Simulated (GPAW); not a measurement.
## MgO (Fm-3m): refractive index against wavelength

The refractive index of MgO (Fm-3m) below the direct gap (4.72 eV on the mesh) is read from one computed spectrum, n = √(Re ε).

Cell: a, b, c = 2.982, 2.982, 2.982 Å (primitive vectors), 2 atoms.

Method: GPAW 26.7.0, PBE, RPA, k-mesh 17×17×17, local fields up to 70 eV, Lorentzian half width 0.12 eV.

Launch of the response step: `OMP_NUM_THREADS=1 python df.py`. The run took 1.7 min, its band step included, on 1 thread of Arm Neoverse N1, with other jobs on the host.

| wavelength (nm) | photon energy E (eV) | n |
| --- | --- | --- |
| 1064 | 1.165 | 1.7471 |
| 850 | 1.459 | 1.7517 |
| 700 | 1.771 | 1.7579 |
| 633 | 1.959 | 1.7623 |
| 532 | 2.331 | 1.7728 |
| 450 | 2.755 | 1.7881 |
| 405 | 3.061 | ? |

In the single-oscillator model n² − 1 = E₀E_d/(E₀² − E²), so 1/(n² − 1) = E₀/E_d − E²/(E₀E_d) is linear in E².

Working, on the rows shown:

| x = E² (eV²) | y = 1/(n² − 1) |
| --- | --- |
| 1.35784 | 0.487244 |
| 2.12762 | 0.483453 |
| 3.13716 | 0.47842 |
| 3.83641 | 0.474901 |
| 5.43137 | 0.466675 |
| 7.59115 | 0.455104 |

Means: x̄ = 3.9136, ȳ = 0.4743. Σ(x − x̄)(y − ȳ) = -0.1348, Σ(x − x̄)² = 26.16. Slope = -0.1348 / 26.16 = -0.005155; intercept = ȳ − slope · x̄ = 0.49447. Turned back into n, the line misses the rows shown by at most 0.00032.

Problem. Predict the last column of the withheld row from the fit.

Solution. At x = 9.3718 the line gives y = 0.44616, that is 1.8004. The run gave 1.8017, so the extrapolation is off by 0.0013, 2 % of the range in the table.

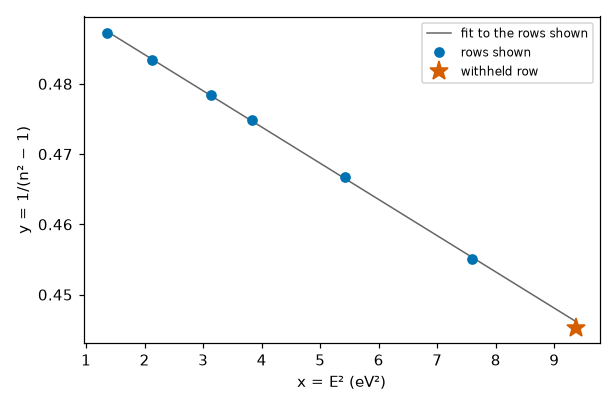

Refitted with all rows, the slope is -0.005241 and the intercept 0.49474. These give E₀ = √(intercept/−slope) = 9.72 eV and E_d = E₀/intercept = 19.6 eV; E₀ is 2.1 times the direct gap. The electronic limit at long wavelengths, without lattice vibrations, is n = √(1 + 1/intercept) = 1.738. The cell comes from an older database entry, whose edges can be off by a per cent or so. Excitons are left out; PBE gaps are as a rule too small. The values come from a sum over the points of one k-mesh and carry its error, which grows as the direct gap shrinks. This version of GPAW has incomplete matrix elements in the optical limit, which can lower ε − 1 by up to a tenth where first-row anions or d states rule. The local-field cutoff holds few shells of reciprocal vectors for this small cell, so ε∞ can read a few per cent high.
